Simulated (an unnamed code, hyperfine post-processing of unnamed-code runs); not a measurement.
# Na2MgCrF7: isotropic lines and sites in a paramagnetic 23Na spectrum

Calculated values: DFT, r2SCAN, plane-wave PAW, default files (PAW set soft_2), collinear spin, scalar-relativistic (unnamed code), contact and point-dipole shifts scaled to 340 K with Θ = 0 K (a pure Curie law); spin-only moments, above the ordering temperature.

```
Cr Mg Na F
1.0
    -3.63518    5.20820    3.75390
     3.63518   -5.20820    3.75390
     3.63518    5.20820   -3.75390
Cr Mg Na F
2 2 4 14
Direct
  0.00000 0.50000 0.50000
  0.50000 0.50000 0.00000
  0.50000 0.50000 0.50000
  0.50000 0.00000 0.00000
  0.00000 0.00000 0.50000
  0.00000 0.50000 0.00000
  0.50000 0.00000 0.50000
  0.00000 0.00000 0.00000
  0.40415 0.15415 0.25000
  0.86380 0.27401 0.58978
  0.18423 0.27401 0.91022
  0.59585 0.84585 0.75000
  0.45318 0.37460 0.69139
  0.18321 0.76179 0.80861
  0.18321 0.37460 0.42142
  0.45318 0.76179 0.07858
  0.54682 0.23821 0.92142
  0.81679 0.62540 0.57858
  0.81679 0.23821 0.19139
  0.54682 0.62540 0.30861
  0.13620 0.72599 0.41022
  0.81577 0.72599 0.08978
```

23Na MAS at 7.05 T (79.4 MHz), 62.5 kHz, 340 K; contact and dipolar shift alone, no orbital or quadrupolar part; lines under 1.5 % of the strongest are left out. Lines of the NMR spectrum (strongest = 100):

```
position (ppm)  intensity
        -239.8        3.1
         103.5        3.1
         546.9        100
         890.2        100
        1333.6        3.8
        1676.9        3.8
```

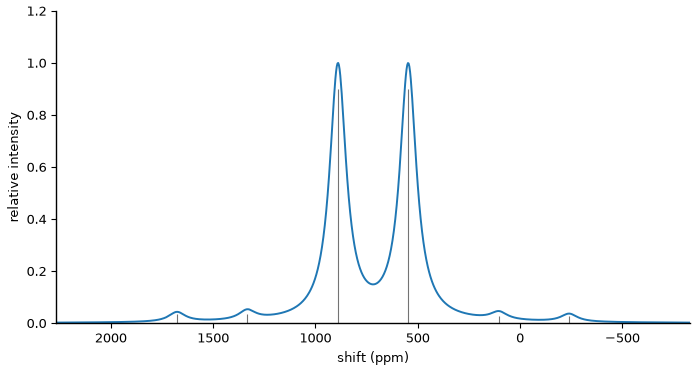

The NMR spectrum, broadened with Lorentzians of width 98 ppm; bars mark the lines.

**Question.** Which lines are isotropic ones rather than spinning sidebands, and which Na atoms give them?

Sidebands are spaced by 787 ppm (the spinning rate over the resonance of 79.4 MHz). An isotropic line need not be the tallest: it is the area-weighted centre of its own family of sidebands, and the one that stays put when the rate is changed. Isotropic shifts: 890 ppm for atom 5 and the 1 atom equivalent to it (4 Cr through links of 101° (4) and 113° (4)), reduced anisotropy -559 ppm; 547 ppm for atom 7 and the 1 atom equivalent to it (4 Cr through links of 107° (4) and 127° (2)), reduced anisotropy -557 ppm. The families' total areas stand as 1:1; where areas are equal the match rests on the calculation.

Run time: 44 s on 4 threads of Intel Xeon 6975P-C (Granite Rapids), shared host (unnamed code, SCF and fields at the nuclei, r2SCAN, spin-polarised, Na2MgCrF7, 22 atoms, k-mesh 5×5×5, cutoff 500 eV).

[Logs are printed without paths, hosts, clocks, repeated set-up lines and the standing remarks that a program may print on its own settings, such as how far it seeks lower states.]

[Hosts, paths, dates, database ids (printed as entryN), source tags and the programs' standing remarks are cut or masked in the printed files.]
